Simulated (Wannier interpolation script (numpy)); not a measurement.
# Spin Hall conductivity of AgPt as the cell is strained

AgPt (space group R3̄m, No. 166); a = 2.795 Å and c = 14.239 Å. Bands with spin–orbit coupling from PBE in the unnamed code were turned into Wannier functions on 6 × 6 × 6 k-points and interpolated to 42 × 42 × 42 for the sum, with Fermi occupations at 100 K. σ^z_xy is the flow along x of spin along z, driven by a field along y. Values are in (ħ/e) S/cm and double in the other common unit, ħ/2e. Here x lies along a and z along c. The other runs scale all edges of this cell.

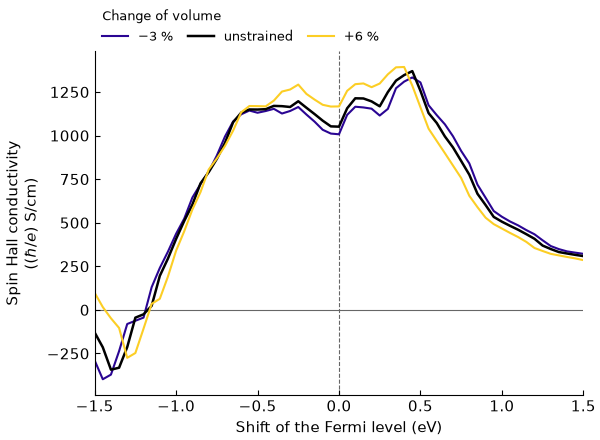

| change of volume | cell volume (Å³) | spin Hall conductivity σ^z_xy at the Fermi level ((ħ/e) S/cm) |
| --- | --- | --- |
| −3 % | 31.16 | 1010 |
| unstrained | 32.12 | 1050 |
| +6 % | 34.05 | 1170 |

At the Fermi level the spin Hall conductivity σ^z_xy rises steadily from 1010 to 1170 (ħ/e) S/cm as the cell grows. Each curve has its own Fermi level as zero. This is the intrinsic part alone; skew scattering and side jump are left out. The run says nothing on whether this crystal structure is the stable one.

Unless a measurement is named, the values are calculated.

Measured cost of the runs behind these results (Wannier interpolation script, sums over meshes up to 42×42×42, PBE, spin-orbit, AgPt, 2 atoms, k-mesh 6×6×6, cutoff 420 eV): 3 runs, 66 to 67 s each, on 2 threads of Arm Neoverse V1, shared host.

Each time is that of one step. Some steps read the files of earlier runs, which need not all be listed here.
